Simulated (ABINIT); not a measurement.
# Infrared lines of CsH

CsH in the cubic space group Fm3̄m; a = 6.095 Å. Zone-centre modes computed with LDA in ABINIT, at the computed lattice constants. Each line is drawn with a width of 8 cm⁻¹, chosen for the plot; the lines are those of transverse modes, and the longitudinal ones of polar modes lie higher.

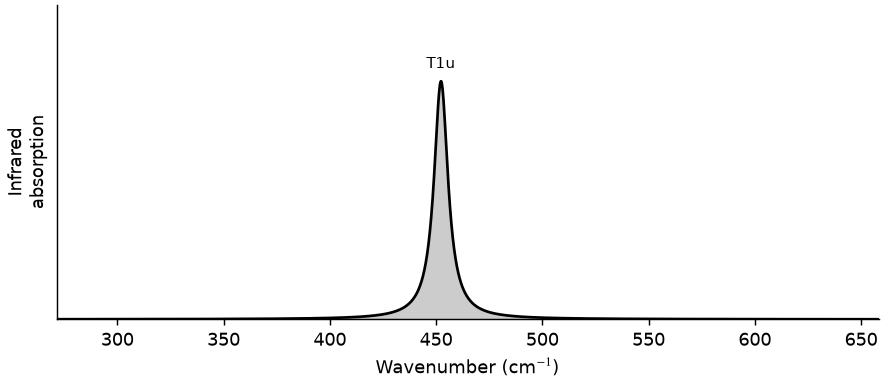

With two atoms in the primitive cell there are 3 optical modes. The two transverse ones lie at 452.3 cm⁻¹; the longitudinal one is lifted by its electric field. The vibrations raise the dielectric constant from 3.64 (electrons alone) to 9.33. By the Lyddane–Sachs–Teller relation the longitudinal partner of the single infrared mode then lies at 724 cm⁻¹.

Wall times in the study that this comes from, which may hold more runs than are used here (ABINIT, LDA, CsH, 2 atoms, k-mesh 6×6×6, cutoff 31 Ha), on shared hosts:

| run | hardware | wall time |
| --- | --- | --- |
| single point | 4 MPI ranks of Arm Neoverse V1 | 6 s |
| zone-centre linear response | 4 MPI ranks of Arm Neoverse V1 | 2 min |
| zone-centre analysis | 1 thread of Arm Neoverse V1 | 0.51 s |

Each time is that of one step. Some steps read the files of earlier runs, which need not all be listed here.
